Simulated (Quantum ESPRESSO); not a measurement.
## Grüneisen parameters and expansion of AgBr (Fm-3m)

Which modes of AgBr drive its thermal expansion?

Measurements to reproduce:
- volume expansion coefficient 102.3 1e-6/K near room temperature (given in “Descriptors for thermal expansion in solids”, 2017, arXiv:1701.03966)

Program: Quantum ESPRESSO 7.5. Level of theory: DFT LDA, scalar-relativistic, plane waves, GBRV ultrasoft pseudopotentials. Results are calculated unless marked as measured.

The database entry behind the starting cell differs from later determinations by our own check (about 0.6 % short of the room-temperature cell), so it need not match the best structure at ambient conditions.

## Step 1: The structure

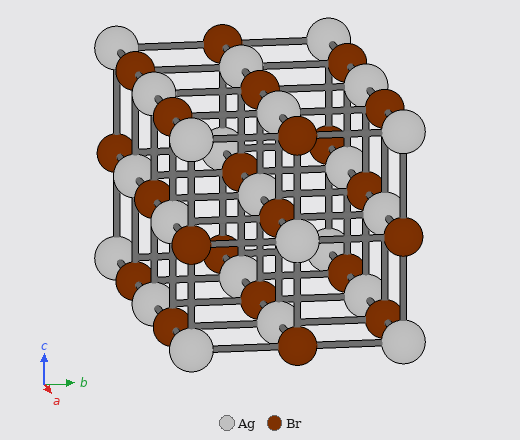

The cell as given, slightly off an axis (silver light grey, bromine brown). 2×1×1 cells are drawn. This picture shows the conventional cell, with its axes. Some periodic images of atoms are drawn too.

## Step 2: Probe on a coarse mesh

A cheap single point shows whether the cell is a metal or an insulator and how far it is from rest; that sets the k-mesh and the occupations of what follows.

probe.in reads:

```
 &control
    calculation='scf',
    prefix='x',
    outdir='./tmp',
    pseudo_dir='./pseudo',
    tprnfor=.true.,
    tstress=.true.,
    verbosity='high',
 /
 &system
    ibrav=0,
    nat=2,
    ntyp=2,
    ecutwfc=40.0,
    ecutrho=240.0,
    occupations='smearing',
    smearing='gaussian',
    degauss=0.01,
 /
 &electrons
    conv_thr=1.0d-07,
    mixing_beta=0.7,
    electron_maxstep=100,
 /
ATOMIC_SPECIES
 Ag    107.8682  Ag.upf
 Br     79.9040  Br.upf
CELL_PARAMETERS angstrom
     0.000000000    2.870150000    2.870150000
     2.870150000    0.000000000    2.870150000
     2.870150000    2.870150000    0.000000000
ATOMIC_POSITIONS crystal
 Ag     0.000000000   0.000000000   0.000000000
 Br     0.500000000   0.500000000   0.500000000
K_POINTS automatic
 6 6 6 0 0 0
```

Launch:

```bash
$ OMP_NUM_THREADS=1 mpirun -n 8 pw.x -nk 8 -in probe.in > probe.out
```

Output:

```text
Program PWSCF v.7.5

     This program is part of the open-source Quantum ESPRESSO suite
     for quantum simulation of materials; please cite
         "P. Giannozzi et al., J. Phys.:Condens. Matter 21 395502 (2009);
         "P. Giannozzi et al., J. Phys.:Condens. Matter 29 465901 (2017);
         "P. Giannozzi et al., J. Chem. Phys. 152 154105 (2020);
     in publications or presentations arising from this work. More details at

     Message from routine setup:
     using ibrav=0 with symmetry is DISCOURAGED, use correct ibrav instead

     G-vector sticks info
     --------------------
     sticks:   dense  smooth     PW     G-vecs:    dense   smooth      PW
     Sum         967     649    199                19987    10969    1917

     Using Slab Decomposition

     bravais-lattice index     =            0
     lattice parameter (alat)  =       7.6704  a.u.
     unit-cell volume          =     319.1100 (a.u.)^3
     number of atoms/cell      =            2
     number of atomic types    =            2
     number of electrons       =        26.00
     number of Kohn-Sham states=           17
     kinetic-energy cutoff     =      40.0000  Ry
     charge density cutoff     =     240.0000  Ry
     scf convergence threshold =      1.0E-07
     mixing beta               =       0.7000
     number of iterations used =            8  plain     mixing
     Exchange-correlation=  SLA  PZ   NOGX NOGC
                           (   1   1   0   0   0   0   0)

     celldm(1)=   7.670408  celldm(2)=   0.000000  celldm(3)=   0.000000
     celldm(4)=   0.000000  celldm(5)=   0.000000  celldm(6)=   0.000000

     crystal axes: (cart. coord. in units of alat)
               a(1) = (   0.000000   0.707107   0.707107 )
               a(2) = (   0.707107   0.000000   0.707107 )
               a(3) = (   0.707107   0.707107   0.000000 )

     reciprocal axes: (cart. coord. in units 2 pi/alat)
               b(1) = ( -0.707107  0.707107  0.707107 )
               b(2) = (  0.707107 -0.707107  0.707107 )
               b(3) = (  0.707107  0.707107 -0.707107 )

     PseudoPot. # 1 for Ag read from file:
     ./pseudo/Ag.upf
     Pseudo is Ultrasoft + core correction, Zval = 19.0
     Using radial grid of  887 points,  6 beta functions with:
                l(1) =   0
                l(2) =   0
                l(3) =   1
                l(4) =   1
                l(5) =   2
                l(6) =   2
     Q(r) pseudized with  6 coefficients,  rinner =    1.300   1.300   1.300
                                                       1.300   1.300

     PseudoPot. # 2 for Br read from file:
     ./pseudo/Br.upf
     Pseudo is Ultrasoft + core correction, Zval =  7.0
     Using radial grid of  879 points,  6 beta functions with:
                l(1) =   0
                l(2) =   0
                l(3) =   1
                l(4) =   1
                l(5) =   2
                l(6) =   2
     Q(r) pseudized with  8 coefficients,  rinner =    1.100   1.100   1.100
                                                       1.100   1.100

     atomic species   valence    mass     pseudopotential
     Ag               19.00   107.86820     Ag( 1.00)
     Br                7.00    79.90400     Br( 1.00)

     48 Sym. Ops., with inversion, found

                                    s                        frac. trans.

      isym =  1     identity

 cryst.   s( 1) = (     1          0          0      )
                  (     0          1          0      )
                  (     0          0          1      )

 cart.    s( 1) = (  1.0000000 -0.0000000  0.0000000 )
                  ( -0.0000000  1.0000000  0.0000000 )
                  ( -0.0000000  0.0000000  1.0000000 )

      isym =  2     180 deg rotation - cart. axis [0,0,1]

 cryst.   s( 2) = (     0          1         -1      )
                  (     1          0         -1      )
                  (     0          0         -1      )

 cart.    s( 2) = ( -1.0000000  0.0000000  0.0000000 )
                  (  0.0000000 -1.0000000  0.0000000 )
                  (  0.0000000 -0.0000000  1.0000000 )

      isym =  3     180 deg rotation - cart. axis [0,1,0]

 cryst.   s( 3) = (     0         -1          1      )
                  (     0         -1          0      )
                  (     1         -1          0      )

 cart.    s( 3) = ( -1.0000000 -0.0000000 -0.0000000 )
                  (  0.0000000  1.0000000 -0.0000000 )
                  (  0.0000000  0.0000000 -1.0000000 )

      isym =  4     180 deg rotation - cart. axis [1,0,0]

 cryst.   s( 4) = (    -1          0          0      )
                  (    -1          0          1      )
                  (    -1          1          0      )

 cart.    s( 4) = (  1.0000000  0.0000000 -0.0000000 )
                  ( -0.0000000 -1.0000000 -0.0000000 )
                  ( -0.0000000 -0.0000000 -1.0000000 )

      isym =  5     180 deg rotation - cart. axis [1,1,0]

 cryst.   s( 5) = (    -1          0          1      )
[...]
cart.    s( 5) = ( -0.0000000  1.0000000 -0.0000000 )
[...]
isym =  6     180 deg rotation - cart. axis [1,-1,0]

 cryst.   s( 6) = (     0         -1          0      )
[...]
cart.    s( 6) = (  0.0000000 -1.0000000 -0.0000000 )
[...]
isym =  7      90 deg rotation - cart. axis [0,0,-1]

 cryst.   s( 7) = (     0          1          0      )
[...]
cart.    s( 7) = (  0.0000000  1.0000000  0.0000000 )
[...]
isym =  8      90 deg rotation - cart. axis [0,0,1]

 cryst.   s( 8) = (     1          0         -1      )
[...]
cart.    s( 8) = ( -0.0000000 -1.0000000  0.0000000 )
[...]
isym =  9     180 deg rotation - cart. axis [1,0,1]

 cryst.   s( 9) = (    -1          1          0      )
[...]
cart.    s( 9) = (  0.0000000  0.0000000  1.0000000 )
[...]
isym = 10     180 deg rotation - cart. axis [-1,0,1]

 cryst.   s(10) = (     0          0         -1      )
[...]
cart.    s(10) = ( -0.0000000  0.0000000 -1.0000000 )
[...]
isym = 11      90 deg rotation - cart. axis [0,1,0]

 cryst.   s(11) = (     0          0          1      )
[...]
cart.    s(11) = ( -0.0000000 -0.0000000  1.0000000 )
[...]
isym = 12      90 deg rotation - cart. axis [0,-1,0]

 cryst.   s(12) = (     1         -1          0      )
[...]
1.0000   1.0000   1.0000   1.0000   1.0000   0.0000   0.0000   0.0000
     0.0000

          k = 0.2357 0.2357-0.2357 (  1362 PWs)   bands (ev):

   -82.1255 -45.7111 -45.7101 -45.7101  -6.9304   3.0445   3.8673   3.8673
     5.2597   5.2597   5.5836   7.5025   7.5025  11.1372  14.3305  15.1635
    15.1635

     occupation numbers
     1.0000   1.0000   1.0000   1.0000   1.0000   1.0000   1.0000   1.0000
     1.0000   1.0000   1.0000   1.0000   1.0000   0.0000   0.0000   0.0000
     0.0000

          k =-0.3536-0.3536 0.3536 (  1380 PWs)   bands (ev):

   -82.1254 -45.7117 -45.7104 -45.7104  -6.8078   2.5129   3.6557   3.6557
     5.3422   5.3422   5.6837   7.8800   7.8800  11.3698  14.2491  14.4611
    14.4611

     occupation numbers
     1.0000   1.0000   1.0000   1.0000   1.0000   1.0000   1.0000   1.0000
     1.0000   1.0000   1.0000   0.9920   0.9920   0.0000   0.0000   0.0000
     0.0000

          k = 0.2357 0.0000-0.0000 (  1371 PWs)   bands (ev):

[...]
17.1254

     occupation numbers
[...]
0.0000

          k = 0.3536 0.1179-0.1179 (  1360 PWs)   bands (ev):

[...]
16.4408

     occupation numbers
[...]
0.0000

          k =-0.2357-0.4714 0.4714 (  1356 PWs)   bands (ev):

[...]
15.5906

     occupation numbers
[...]
0.0000

          k =-0.1179-0.3536 0.3536 (  1367 PWs)   bands (ev):

[...]
15.3001

     occupation numbers
[...]
0.0000

          k = 0.0000-0.2357 0.2357 (  1370 PWs)   bands (ev):

[...]
occupation numbers
[...]
k = 0.4714 0.0000-0.0000 (  1351 PWs)   bands (ev):

[...]
occupation numbers
[...]
k =-0.1179-0.5893 0.5893 (  1358 PWs)   bands (ev):

[...]
occupation numbers
[...]
k =-0.0000-0.4714 0.4714 (  1360 PWs)   bands (ev):

[...]
occupation numbers
[...]
k =-0.7071 0.0000 0.0000 (  1362 PWs)   bands (ev):

[...]
18.6851

     occupation numbers
[...]
0.0000

          k =-0.2357-0.4714 0.7071 (  1370 PWs)   bands (ev):

[...]
16.3506

     occupation numbers
[...]
0.0000

          k =-0.1179-0.3536 0.5893 (  1372 PWs)   bands (ev):

   -82.1254 -45.7114 -45.7107 -45.7105  -6.7619   3.2333   3.7968   3.8370
     5.2930   5.3615   5.6084   6.1543   6.8256  11.7687  13.6300  15.5387
    15.8733

     occupation numbers
     1.0000   1.0000   1.0000   1.0000   1.0000   1.0000   1.0000   1.0000
     1.0000   1.0000   1.0000   1.0000   1.0000   0.0000   0.0000   0.0000
     0.0000

          k =-0.7071 0.2357 0.0000 (  1368 PWs)   bands (ev):

   -82.1254 -45.7112 -45.7108 -45.7107  -6.7548   3.6764   3.8190   4.1417
     5.4467   5.4494   5.4614   5.5328   6.1831  10.6779  14.9988  15.8605
    15.9616

     occupation numbers
     1.0000   1.0000   1.0000   1.0000   1.0000   1.0000   1.0000   1.0000
     1.0000   1.0000   1.0000   1.0000   1.0000   0.0000   0.0000   0.0000
     0.0000

     the Fermi energy is     8.1117 ev

!    total energy              =    -342.29675396 Ry
     estimated scf accuracy    <          9.1E-09 Ry
     smearing contrib. (-TS)   =      -0.00002474 Ry
     internal energy E=F+TS    =    -342.29672922 Ry

     The total energy is F=E-TS. E is the sum of the following terms:
     one-electron contribution =    -192.81719488 Ry
     hartree contribution      =     104.98211189 Ry
     xc contribution           =     -54.44842453 Ry
     ewald contribution        =    -200.01322170 Ry

     convergence has been achieved in   8 iterations

     Forces acting on atoms (cartesian axes, Ry/au):

     atom    1 type  1   force =     0.00000000   -0.00000000   -0.00000000
     atom    2 type  2   force =    -0.00000000    0.00000000    0.00000000
     The non-local contrib.  to forces
     atom    1 type  1   force =     0.00000000   -0.00000000   -0.00000000
     atom    2 type  2   force =     0.00000000    0.00000000    0.00000000
     The ionic contribution  to forces
     atom    1 type  1   force =     0.00000000    0.00000000    0.00000000
     atom    2 type  2   force =     0.00000000   -0.00000000    0.00000000
     The local contribution  to forces
     atom    1 type  1   force =    -0.00000000   -0.00000000   -0.00000000
     atom    2 type  2   force =    -0.00000000   -0.00000000   -0.00000000
     The core correction contribution to forces
     atom    1 type  1   force =    -0.00000000   -0.00000000    0.00000000
     atom    2 type  2   force =    -0.00000000    0.00000000   -0.00000000
     The Hubbard contrib.    to forces
     atom    1 type  1   force =     0.00000000    0.00000000    0.00000000
     atom    2 type  2   force =     0.00000000    0.00000000    0.00000000
     The SCF correction term to forces
     atom    1 type  1   force =    -0.00000000    0.00000000    0.00000000
     atom    2 type  2   force =    -0.00000000    0.00000000   -0.00000000

     Total force =     0.000000     Total SCF correction =     0.000000

     Computing stress (Cartesian axis) and pressure

          total   stress  (Ry/bohr**3)                   (kbar)     P=      -48.59
  -0.00033034  -0.00000000  -0.00000000          -48.59       -0.00       -0.00
  -0.00000000  -0.00033034  -0.00000000           -0.00      -48.59       -0.00
  -0.00000000  -0.00000000  -0.00033034           -0.00       -0.00      -48.59

     kinetic stress (kbar)  23223.66      0.00     -0.00
                                0.00  23223.66      0.00
                                0.00      0.00  23223.66

     local   stress (kbar)  -4105.67     -0.00      0.00
                               -0.00  -4105.67     -0.00
                                0.00     -0.00  -4105.67

     nonloc. stress (kbar)    781.66      0.00     -0.00
                                0.00    781.66     -0.00
                               -0.00     -0.00    781.66

     hartree stress (kbar)  16131.74      0.00      0.00
                                0.00  16131.74      0.00
                                0.00      0.00  16131.74

     exc-cor stress (kbar)   4637.95      0.00      0.00
                                0.00   4637.95      0.00
                                0.00      0.00   4637.95

     corecor stress (kbar)  -9983.54     -0.00      0.00
                               -0.00  -9983.54     -0.00
                                0.00     -0.00  -9983.54

     ewald   stress (kbar) -30734.40      0.00      0.00
                                0.00 -30734.40      0.00
                                0.00      0.00 -30734.40

     hubbard stress (kbar)      0.00      0.00      0.00
                                0.00      0.00      0.00
                                0.00      0.00      0.00

     DFT-D   stress (kbar)      0.00      0.00      0.00
[...]
XDM     stress (kbar)      0.00      0.00      0.00
[...]
dft-nl  stress (kbar)      0.00      0.00      0.00
                                0.00      0.00      0.00
                                0.00      0.00      0.00

     TS-vdW  stress (kbar)      0.00      0.00      0.00
                                0.00      0.00      0.00
                                0.00      0.00      0.00

     MDB     stress (kbar)      0.00      0.00      0.00
                                0.00      0.00      0.00
                                0.00      0.00      0.00

     3D-RISM stress (kbar)      0.00      0.00      0.00
                                0.00      0.00      0.00
                                0.00      0.00      0.00

     Writing all to output data dir ./tmp/x.save/ :
     XML data file, charge density, pseudopotentials, collected wavefunctions

   JOB DONE.
```

Wall time 2.9 s (8 MPI ranks of AMD EPYC 7B13 (Zen 3), shared host).

Numbers from this step:

```yaml
volume_per_atom: 23.64 Å³
pressure: -4.859 GPa
gap_on_the_k_mesh: 0.3671 eV
```

The start is under -4.9 GPa at this level and looks like an insulator or semiconductor on this mesh.

(Part 1 of 8 ends here.)

[Logs are printed without paths, hosts, clocks, repeated set-up lines and the standing remarks that a program may print on its own settings, such as how far it seeks lower states.]

[Hosts, paths, dates, database ids (printed as entryN), source tags and the programs' standing remarks are cut or masked in the printed files.]

[A step with changed settings may run another functional than the one named; its input shows which.]

[Of the runs on displaced cells, only some may be shown.]
